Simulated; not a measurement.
# Phonons of Hf

Hafnium (Hf) in the hexagonal space group P6₃/mmc; a = 3.199 Å and c = 5.059 Å. The plot shows phonons computed with PBE by linear response on a 3 × 3 × 2 mesh of wavevectors (a plane-wave cutoff of 680 eV and 15 × 15 × 8 k-points). The density of states is smoothed a little.

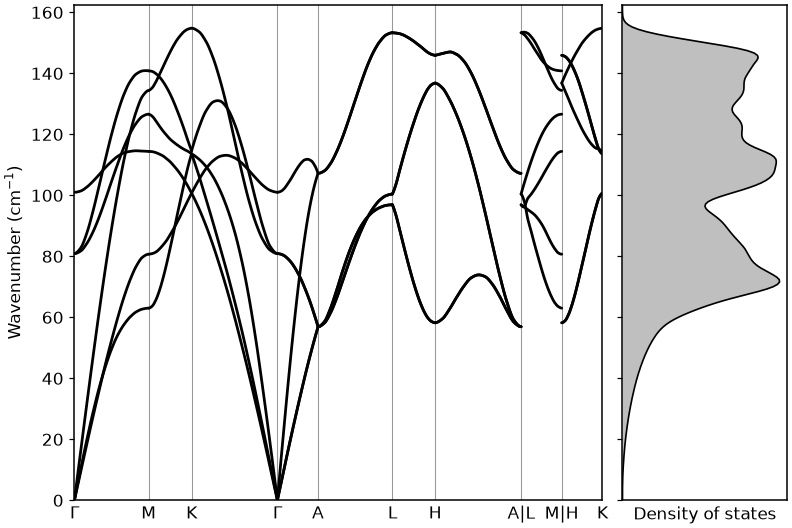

The primitive cell holds two atoms, which makes six branches: three acoustic ones and three optical ones. The top of the dispersion is 155 cm⁻¹, reached at K. Half of the modes lie below 105 cm⁻¹. Next to Γ, towards M, the slopes of the three acoustic branches are 1.8, 2.0 and 3.2 km/s; these are the speeds of sound in that direction. Along Γ–A, for example, the two lowest branches coincide: they are the transverse acoustic pair, which reaches 56.9 cm⁻¹ at A. At 300 K the thermal energy kT corresponds to 209 cm⁻¹; the harmonic heat capacity then reaches 98 % of the classical 3R per mole of atoms. The zero-point energy comes to 19.1 meV per atom.

Cost of the run (DFPT phonons and electron-phonon coupling, PBE, Hf, 2 atoms, k-mesh 15×15×8, cutoff 680.3 eV, q-mesh 3×3×2): 7.8 min of wall time on 8 threads of Intel Xeon at 2.70GHz, shared host.
